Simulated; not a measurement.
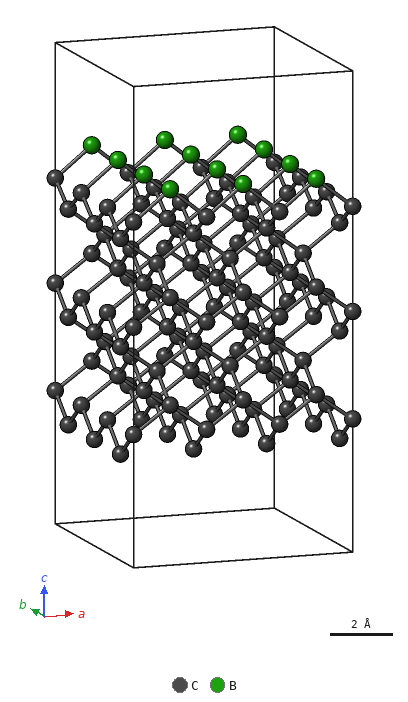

*The starting structure (ball-and-stick view of the 3 × 3 repeat of the cell, with the vacuum cut short, seen slightly off an axis). An atom can appear more than once, as a periodic image.*

BC$_{10}$: geometry relaxation (part 1 of 3)

The run: geometry relaxation of BC$_{10}$ (slab, 11 atoms in the cell). Method and program: DFT PBEsol, scalar-relativistic, plane waves, PAW, spin-polarised.

The structure derives from an entry of the Crystallography Open Database. The input holds or restrains some coordinates. Forces given for the steps count only the free coordinates. It belongs to a series of runs on one base structure; here: B over the place (2/4, 0/4) of the surface cell, its height relaxed.

Log
```
Engine: dft, aarch64-unknown-linux-gnu
Pseudopotentials: kind: paw
Pseudopotential: C, paw, valence charge 4, recommended cutoff 420 eV (normal), C.paw
Pseudopotential: B, paw, valence charge 3, recommended cutoff 420 eV (normal), B.paw
Functional definition: PBEsol
  exchange = pbesol_x
  correlation = pbesol_c
Crystal: 11 atoms, lattice volume = 170.474 Å³
Basis set: ecut = 420 eV, 3323 PW (Γ), exchange–correlation on 36×36×384 points (8 copies of the dense FFT grid, shifted against one another)
Bands: 33, of which v1, the nominal top of the filled ones, is band 22 counted from 1 (21 counted from 0)
Symmetry: 4 space group operations
k-points: 36 of 121
Non-local potential: C, projectors of the file, l = 0: 2, l = 1: 2, l = 2: 1
Non-local potential: B, projectors of the file, l = 0: 2, l = 1: 2, l = 2: 1
PAW form: soft (Blöchl's): semilocal exchange-correlation on the pseudo side does not see the compensation charge
PAW frozen core: C, regenerated for the run's functional, and the local potential with it (the file was generated under x = pbe(κ = 0.804, μ = 0.2195149727645171), c = pbe(β = 0.06672455060314922))
PAW frozen core: B, regenerated for the run's functional, and the local potential with it (the file was generated under x = pbe(κ = 0.804, μ = 0.2195149727645171), c = pbe(β = 0.06672455060314922))
PAW one-centre angular grid: C, 110 points (default); XC on 64 Gauss nodes
PAW one-centre angular grid: B, 110 points (default); XC on 64 Gauss nodes
Initial density: superposition of atomic densities (neutral atoms: chi_scale 0, normalization atom)
Starting moments: Σ|m| = 1 μB on 1 of 11 sites
Initial wavefunctions: pseudopotential atomic-orbital guess
Functional: x = pbesol(κ = 0.804, μ = 0.12345679012345678), c = pbesol(β = 0.046)
SCF iter   1: F=—  HF=-2616.045600 eV  |F-HF|=—  |Δ(HF+E_count)|=         —  Δρ=4.45e-2 (↑4.34e-2 ↓4.45e-2)  dr2=1.57e1  dr2_m=3.85e-2  M=0.834 μB ∫|m|=0.841 μB  β_m=0.30  ethr=3.10e-3  p=0.000 e·Å  D=8.77e-8 V/Å  ΔV_dip=-0.00 eV  dr2_dipole=2.26e0  V_vac-E_F(+/−)=8.09/8.09 eV  ⟨swp⟩=8.2  Hψ=14364  notcnv=0  defer=97
efield: sawtooth ramp at fractional position 0.9600 (placed from the atoms, in the widest stretch of the axis that holds none; the zero of the levels goes with the place), width 0.0400; the density the first Hamiltonian is built on has a dipole p = 0.000 e·Å; the dipole correction subtracts the counter field D = 8.77e-8 V/Å, which shifts the + side's vacuum level by -0.00 eV against the − side's; the planar-averaged density in the ramp window peaks in size at 3.5e-7 e/Å³
preconditioner: auto → LDOS  [metal: Δε(μ)=0.008 eV  Ē_g=15.842 eV  σ=0.050 eV  W_gap=0.09  n_scr=18 (ndim 8)  ℏωp=18.6 eV  f_vac=0.546  D(μ)=1.71/eV (n_scr^D=10)]
spin=Collinear: LDOS preconditioning applied to the charge; magnetization (m = ρ↑ − ρ↓) channel mixes plain (no charge-response kernel on spin).
SCF iter   2: F=—  HF=-2613.895532 eV  |F-HF|=—  |Δ(HF+E_count)|=    2.15e0  Δρ=2.92e-2 (↑2.84e-2 ↓2.92e-2)  dr2=8.34e0  dr2_m=2.14e-2  M=0.858 μB ∫|m|=0.862 μB  β_m=0.30  ethr=3.10e-3  p=0.013 e·Å  D=1.43e-2 V/Å  ΔV_dip=-0.39 eV  dr2_dipole=1.72e0  V_vac-E_F(+/−)=7.53/7.92 eV  ⟨swp⟩=2.8  Hψ=5052  notcnv=0  defer=372  κ⁻¹=1.0e0(r=1)
SCF iter   3: F=—  HF=-2612.653554 eV  |F-HF|=—  |Δ(HF+E_count)|=    1.24e0  Δρ=1.13e-2 (↑9.87e-3 ↓1.13e-2)  dr2=9.65e0  dr2_m=1.71e-2  M=1.045 μB ∫|m|=1.046 μB  β_m=0.30  ethr=3.10e-3  p=0.048 e·Å  D=5.07e-2 V/Å  ΔV_dip=-1.37 eV  dr2_dipole=5.08e0  V_vac-E_F(+/−)=5.78/7.14 eV  ⟨swp⟩=4.4  Hψ=5633  notcnv=0  defer=391  κ⁻¹=6.0e-2(r=2)
SCF iter   4: F=—  HF=-2612.655037 eV  |F-HF|=—  |Δ(HF+E_count)|=   1.48e-3  Δρ=1.07e-2 (↑9.86e-3 ↓1.07e-2)  dr2=8.55e0  dr2_m=1.00e-2  M=1.047 μB ∫|m|=1.047 μB  β_m=0.30  ethr=3.10e-3  p=0.054 e·Å  D=5.72e-2 V/Å  ΔV_dip=-1.54 eV  dr2_dipole=4.39e0  V_vac-E_F(+/−)=5.69/7.24 eV  ⟨swp⟩=1.4  Hψ=2945  notcnv=0  defer=385  κ⁻¹=2.4e-3(r=3)
SCF iter   5: F=—  HF=-2612.529579 eV  |F-HF|=—  |Δ(HF+E_count)|=   1.25e-1  Δρ=8.34e-3 (↑8.34e-3 ↓7.45e-3)  dr2=3.08e0  dr2_m=6.02e-3  M=0.966 μB ∫|m|=0.967 μB  β_m=0.30  ethr=3.10e-3  p=0.068 e·Å  D=7.21e-2 V/Å  ΔV_dip=-1.95 eV  dr2_dipole=1.40e0  V_vac-E_F(+/−)=5.74/7.68 eV  ⟨swp⟩=2.5  Hψ=3232  notcnv=0  defer=385  κ⁻¹=7.5e-4(r=4)
SCF iter   6: F=—  HF=-2612.480266 eV  |F-HF|=—  |Δ(HF+E_count)|=   4.93e-2  Δρ=4.75e-3 (↑4.75e-3 ↓4.03e-3)  dr2=8.95e-1  dr2_m=3.24e-3  M=0.934 μB ∫|m|=0.935 μB  β_m=0.30  ethr=3.10e-3  p=0.065 e·Å  D=6.87e-2 V/Å  ΔV_dip=-1.85 eV  dr2_dipole=4.33e-1  V_vac-E_F(+/−)=5.92/7.78 eV  ⟨swp⟩=2.1  Hψ=3247  notcnv=0  defer=392  κ⁻¹=1.3e-4(r=5)
SCF iter   7: F=—  HF=-2612.480600 eV  |F-HF|=—  |Δ(HF+E_count)|=   3.34e-4  Δρ=3.82e-3 (↑2.71e-3 ↓3.82e-3)  dr2=2.29e-1  dr2_m=4.23e-3  M=0.803 μB ∫|m|=0.805 μB  β_m=0.30  ethr=2.08e-3  p=0.069 e·Å  D=7.33e-2 V/Å  ΔV_dip=-1.98 eV  dr2_dipole=9.16e-2  V_vac-E_F(+/−)=5.90/7.88 eV  ⟨swp⟩=2.2  Hψ=2509  notcnv=0  defer=395  κ⁻¹=1.1e-4(r=6)
SCF iter   8: F=—  HF=-2612.476130 eV  |F-HF|=—  |Δ(HF+E_count)|=   4.47e-3  Δρ=1.49e-3 (↑1.23e-3 ↓1.49e-3)  dr2=3.09e-2  dr2_m=9.91e-4  M=0.876 μB ∫|m|=0.877 μB  β_m=1.00  ethr=5.32e-4  p=0.064 e·Å  D=6.85e-2 V/Å  ΔV_dip=-1.85 eV  dr2_dipole=1.24e-2  V_vac-E_F(+/−)=5.83/7.68 eV  ⟨swp⟩=2.2  Hψ=3050  notcnv=0  defer=391  κ⁻¹=1.1e-4(r=7)
SCF iter   9: F=—  HF=-2612.479712 eV  |F-HF|=—  |Δ(HF+E_count)|=   3.58e-3  Δρ=7.77e-4 (↑6.68e-4 ↓7.77e-4)  dr2=5.44e-3  dr2_m=1.88e-4  M=0.858 μB ∫|m|=0.859 μB  β_m=0.30  ethr=7.19e-5  p=0.066 e·Å  D=7.05e-2 V/Å  ΔV_dip=-1.90 eV  dr2_dipole=1.94e-3  V_vac-E_F(+/−)=5.68/7.58 eV  ⟨swp⟩=2.7  Hψ=3727  notcnv=0  defer=397  κ⁻¹=3.4e-5(r=8)
SCF iter  10: F=—  HF=-2612.479963 eV  |F-HF|=—  |Δ(HF+E_count)|=   2.51e-4  Δρ=8.48e-4 (↑5.09e-4 ↓8.48e-4)  dr2=4.83e-3  dr2_m=3.05e-4  M=0.832 μB ∫|m|=0.833 μB  β_m=1.20  ethr=1.26e-5  p=0.069 e·Å  D=7.29e-2 V/Å  ΔV_dip=-1.97 eV  dr2_dipole=1.06e-3  V_vac-E_F(+/−)=5.64/7.60 eV  ⟨swp⟩=2.3  Hψ=3433  notcnv=0  defer=398
Mixer restart at iter 10: flushing history
spin-set hold released at iteration 10 (site moments contracting): the magnetisation degrees of freedom join the quasi-Newton model from the next iteration; the mixer history was flushed
SCF iter  11: F=—  HF=-2612.481390 eV  |F-HF|=—  |Δ(HF+E_count)|=   1.43e-3  Δρ=1.10e-3 (↑6.12e-4 ↓1.10e-3)  dr2=4.74e-2  dr2_m=2.25e-4  M=0.795 μB ∫|m|=0.796 μB  β_m=0.65  ethr=1.12e-5  p=0.069 e·Å  D=7.32e-2 V/Å  ΔV_dip=-1.98 eV  dr2_dipole=2.38e-2  V_vac-E_F(+/−)=5.64/7.62 eV  ⟨swp⟩=1.9  Hψ=2350  notcnv=0  defer=398  recentre
density mixer auto → msr1: a metal under ldos (density of states about μ 0.78 of a free-electron gas's, 18 screened modes)
SCF iter  12: F=—  HF=-2612.480461 eV  |F-HF|=—  |Δ(HF+E_count)|=   9.29e-4  Δρ=7.99e-4 (↑3.35e-4 ↓7.99e-4)  dr2=1.60e-2  dr2_m=2.32e-4  M=0.819 μB ∫|m|=0.820 μB  β_m=0.82  ethr=1.12e-5  p=0.069 e·Å  D=7.37e-2 V/Å  ΔV_dip=-1.99 eV  dr2_dipole=7.62e-3  V_vac-E_F(+/−)=5.61/7.59 eV  ⟨swp⟩=1.2  Hψ=1997  notcnv=0  defer=398
SCF iter  13: F=—  HF=-2612.480628 eV  |F-HF|=—  |Δ(HF+E_count)|=   1.68e-4  Δρ=6.33e-4 (↑2.77e-4 ↓6.33e-4)  dr2=1.55e-2  dr2_m=1.52e-4  M=0.817 μB ∫|m|=0.818 μB  β_m=0.91  ethr=1.12e-5  p=0.070 e·Å  D=7.47e-2 V/Å  ΔV_dip=-2.02 eV  dr2_dipole=8.23e-3  V_vac-E_F(+/−)=5.55/7.57 eV  ⟨swp⟩=1.6  Hψ=2081  notcnv=0  defer=398
SCF iter  14: F=—  HF=-2612.480523 eV  |F-HF|=—  |Δ(HF+E_count)|=   1.05e-4  Δρ=5.16e-4 (↑2.45e-4 ↓5.16e-4)  dr2=9.30e-3  dr2_m=1.33e-4  M=0.823 μB ∫|m|=0.824 μB  β_m=0.96  ethr=1.12e-5  p=0.071 e·Å  D=7.54e-2 V/Å  ΔV_dip=-2.03 eV  dr2_dipole=5.10e-3  V_vac-E_F(+/−)=5.52/7.55 eV  ⟨swp⟩=1.4  Hψ=2101  notcnv=0  defer=398
SCF iter  15: F=—  HF=-2612.480559 eV  |F-HF|=—  |Δ(HF+E_count)|=   3.60e-5  Δρ=4.47e-4 (↑2.13e-4 ↓4.47e-4)  dr2=8.31e-3  dr2_m=1.00e-4  M=0.822 μB ∫|m|=0.823 μB  β_m=0.98  ethr=1.12e-5  p=0.071 e·Å  D=7.55e-2 V/Å  ΔV_dip=-2.04 eV  dr2_dipole=4.68e-3  V_vac-E_F(+/−)=5.51/7.55 eV  ⟨swp⟩=1.4  Hψ=2045  notcnv=0  defer=398
SCF iter  16: F=—  HF=-2612.480546 eV  |F-HF|=—  |Δ(HF+E_count)|=   1.37e-5  Δρ=3.53e-4 (↑1.84e-4 ↓3.53e-4)  dr2=4.74e-3  dr2_m=6.50e-5  M=0.824 μB ∫|m|=0.825 μB  β_m=0.99  ethr=1.12e-5  p=0.071 e·Å  D=7.55e-2 V/Å  ΔV_dip=-2.04 eV  dr2_dipole=2.71e-3  V_vac-E_F(+/−)=5.51/7.55 eV  ⟨swp⟩=1.2  Hψ=2061  notcnv=0  defer=398
SCF iter  17: F=—  HF=-2612.480569 eV  |F-HF|=—  |Δ(HF+E_count)|=   2.29e-5  Δρ=2.06e-4 (↑1.13e-4 ↓2.06e-4)  dr2=1.84e-3  dr2_m=1.94e-5  M=0.825 μB ∫|m|=0.826 μB  β_m=0.99  ethr=1.10e-5  p=0.071 e·Å  D=7.50e-2 V/Å  ΔV_dip=-2.02 eV  dr2_dipole=1.02e-3  V_vac-E_F(+/−)=5.52/7.55 eV  ⟨swp⟩=1.2  Hψ=2066  notcnv=0  defer=398
SCF iter  18: F=—  HF=-2612.480558 eV  |F-HF|=—  |Δ(HF+E_count)|=   1.05e-5  Δρ=8.31e-5 (↑5.02e-5 ↓8.31e-5)  dr2=3.06e-4  dr2_m=2.88e-6  M=0.827 μB ∫|m|=0.828 μB  β_m=1.00  ethr=4.28e-6  p=0.070 e·Å  D=7.45e-2 V/Å  ΔV_dip=-2.01 eV  dr2_dipole=1.60e-4  V_vac-E_F(+/−)=5.53/7.54 eV  ⟨swp⟩=1.4  Hψ=2372  notcnv=0  defer=398
SCF iter  19: F=—  HF=-2612.480556 eV  |F-HF|=—  |Δ(HF+E_count)|=   2.26e-6  Δρ=3.60e-5 (↑2.86e-5 ↓3.60e-5)  dr2=3.02e-5  dr2_m=7.44e-7  M=0.828 μB ∫|m|=0.829 μB  β_m=0.95  ethr=7.12e-7  p=0.070 e·Å  D=7.43e-2 V/Å  ΔV_dip=-2.01 eV  dr2_dipole=1.39e-5  V_vac-E_F(+/−)=5.53/7.54 eV  ⟨swp⟩=1.8  Hψ=2713  notcnv=0  defer=398
SCF iter  20: F=—  HF=-2612.480557 eV  |F-HF|=—  |Δ(HF+E_count)|=   1.55e-6  Δρ=1.72e-5 (↑1.31e-5 ↓1.72e-5)  dr2=5.69e-6  dr2_m=2.28e-7  M=0.827 μB ∫|m|=0.828 μB  β_m=0.95  ethr=2.33e-8  p=0.070 e·Å  D=7.42e-2 V/Å  ΔV_dip=-2.00 eV  dr2_dipole=2.62e-6  V_vac-E_F(+/−)=5.53/7.54 eV  ⟨swp⟩=27.2  Hψ=30767  notcnv=0
SCF iter  21: F=—  HF=-2612.480559 eV  |F-HF|=—  |Δ(HF+E_count)|=   1.03e-6  Δρ=8.91e-6 (↑6.32e-6 ↓8.91e-6)  dr2=1.58e-6  dr2_m=3.64e-8  M=0.827 μB ∫|m|=0.828 μB  β_m=0.86  ethr=1.32e-8  p=0.070 e·Å  D=7.42e-2 V/Å  ΔV_dip=-2.00 eV  dr2_dipole=7.38e-7  V_vac-E_F(+/−)=5.53/7.54 eV  ⟨swp⟩=18.1  Hψ=22671  notcnv=0
SCF iter  22: F=-2612.480559 eV  HF=-2612.480559 eV  |F-HF|=5.47e-8  |Δ(HF+E_count)|=   6.24e-8  Δρ=1.70e-6 (↑1.70e-6 ↓1.47e-6)  dr2=5.46e-8  dr2_m=1.62e-9  M=0.827 μB ∫|m|=0.828 μB  ethr=3.68e-9  p=0.070 e·Å  D=7.42e-2 V/Å  ΔV_dip=-2.00 eV  dr2_dipole=2.46e-8  V_vac-E_F(+/−)=5.53/7.54 eV  ⟨swp⟩=15.4  Hψ=20329  notcnv=0
SCF 1 converged in 22 iterations: F = -2612.480559 eV  dr2 = 5.46e-8
  greatest PAW one-centre occupation: 0.663 electrons in one spin orbital (limit 2), on the C atom at site 9 (counted from 0), in its partial waves of l = 0
relax step   1: F+E_penalty+E_count = -2612.48055851 eV  Δ(F+E_penalty+E_count) = +0.000e0 eV  max|allowed force component| = 1.049e0 eV/Å  Δτ_max = 0.0000 Å  (22 SCF iters, dr2 threshold 1.00e-5 eV, accepted)
Initial density: handed on by an earlier stage of this run
Starting moments: Σ|m| = 1 μB on 1 of 11 sites; this step starts from the density that it was given
Initial wavefunctions: those handed on with the density
iter 1 solved again at ethr=8.27e-5 eV; its pass at ethr=3.10e-3 eV (dr2=3.56e-2 eV) is discarded
```

Timing: the PBEsol relaxation behind this (11 atoms in its input) needed 3.5 min (wall time) on 2 threads of Arm Neoverse V2, with a peak memory of 0.61 GiB. Launch command: `dft run input.yaml --threads 2 --pin off --max-ram 5120MiB --backend cpu --events-out ev --progress --plain --runs-dir out`. The host was shared, so the time is rough. The program was a development build.
